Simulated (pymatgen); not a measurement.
# Reading strain from powder lines: RuP₂

RuP₂ in the orthorhombic space group Pnnm, with a = 5.117 Å, b = 5.891 Å and c = 2.871 Å. Kinematic patterns for Mo Kα₁ radiation (0.7093 Å), computed for this cell and for copies with all axes scaled by −2.0 % and +1.0 %.

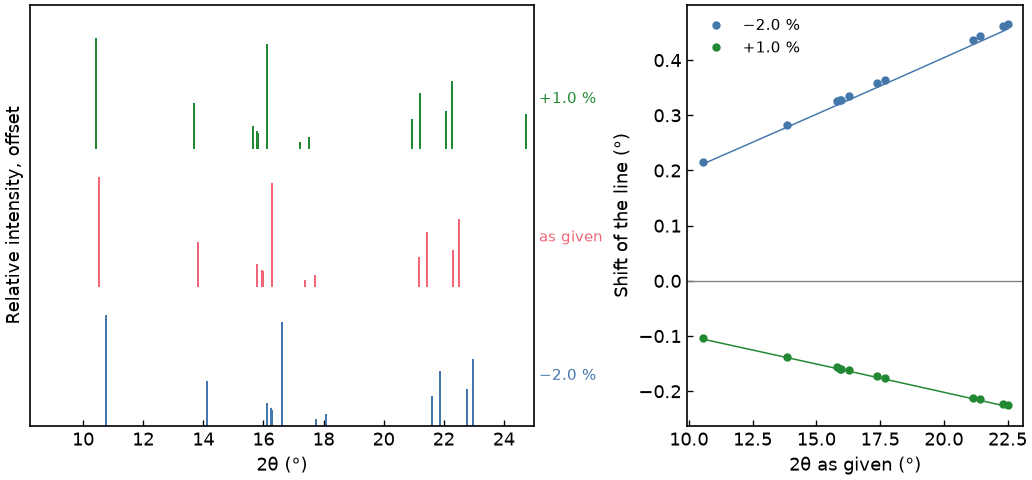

When every axis shrinks by 2.0 %, (110) at 10.53° moves by 0.22° and (211) at 22.51° by 0.46°. Differentiating Bragg's law gives Δ(2θ) = −2 tan θ · Δd/d (the curves on the right), so the same strain shifts lines at high angles most. That's why lattice constants are best taken from them.

Measured cost of the runs behind these results (pymatgen, X-ray powder pattern, P2Ru): 3 runs, 1.2 to 1.3 s each, on 1 thread of Arm Neoverse V2, shared host.
